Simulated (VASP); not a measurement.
# Magnetic order in a calculation of VSi₂

VSi₂ in the hexagonal space group P6₄22. Collinear spins, PBEsol+U in VASP. Red arrows stand for moments up, blue ones for moments down; the arrows' direction in space is only a way to draw them. Other atoms are drawn small. Thin lines mark a cell that repeats in the calculation.

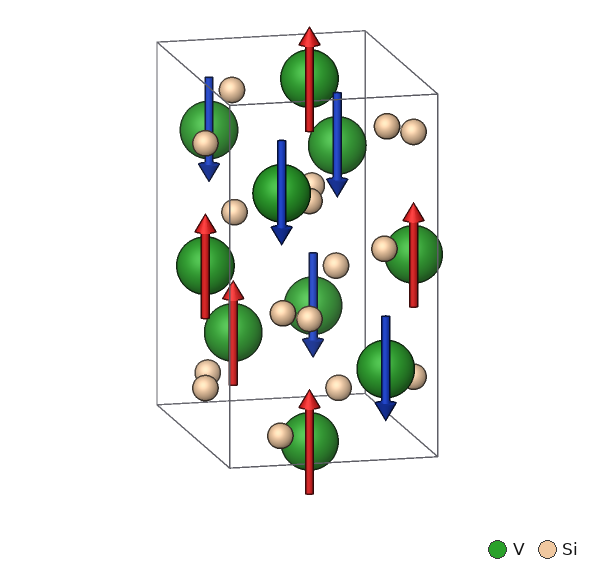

The V atoms carry 0.34 to 0.95 μB each, as VASP attributes them to the atoms. The moments don't cancel: 0.39 μB remain in this cell. Whether this order is the lowest in energy takes runs of other orders to tell.

Measured cost: 13 min on 2 MPI ranks of AMD EPYC 7R43 (Zen 3), shared host (VASP, SCF, PBEsol+U, spin-polarised, VSi2, 18 atoms, k-mesh 4×4×3, cutoff 350 eV).
